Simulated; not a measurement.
# Vibrational modes of SiO₂

SiO₂, tetragonal, space group P4₂/mnm (No. 136), with a = 4.146 Å and c = 2.656 Å. The arrows show how the atoms move in three of the vibrations at the zone centre; half a period later all arrows turn round. Modes computed with LDA by linear response (a plane-wave cutoff of 1143 eV and 8 × 8 × 8 k-points), at the computed lattice constants.

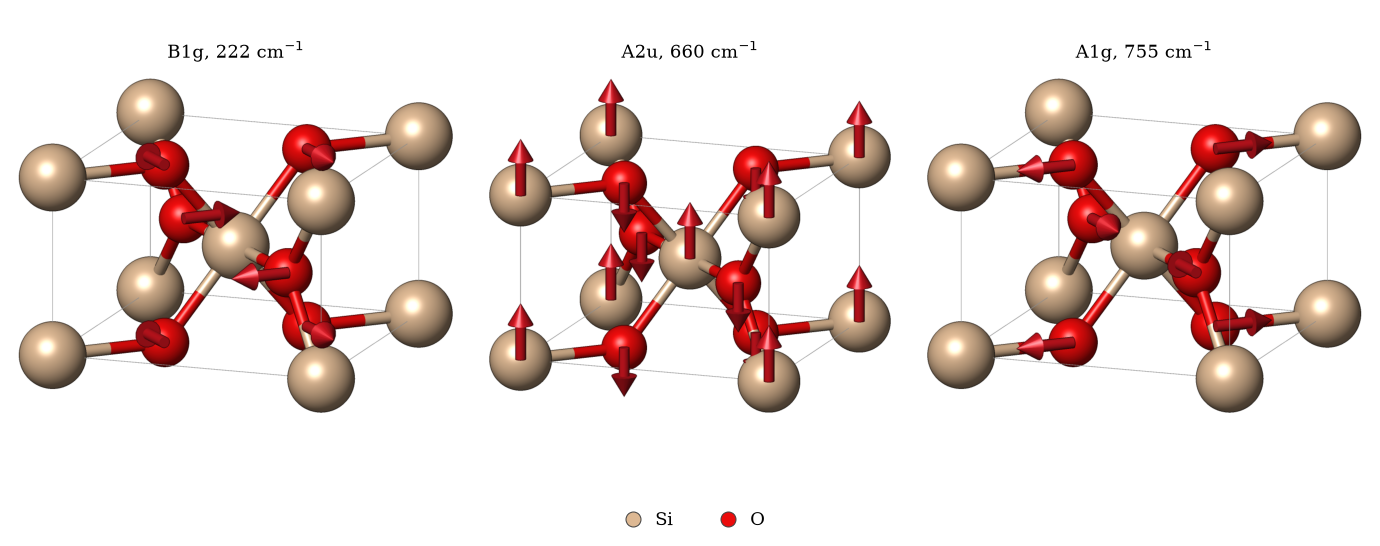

The B1g mode at 222 cm⁻¹: the Si atoms stay at rest and the O atoms move. It is seen in Raman scattering. The A2u mode at 660 cm⁻¹: Si has 53 % of the kinetic energy. It absorbs infrared light. The A1g mode at 755 cm⁻¹: the Si atoms stay at rest and the O atoms move. It is seen in Raman scattering. The electric field that a polar vibration sets up near the zone centre splits off a longitudinal mode at a higher frequency, which isn't drawn here.

The run (DFPT phonons and Raman tensors, LDA, SiO2, 6 atoms, k-mesh 8×8×8, cutoff 1142.9 eV) took 10 min on 4 threads of Arm Neoverse N1, shared host.
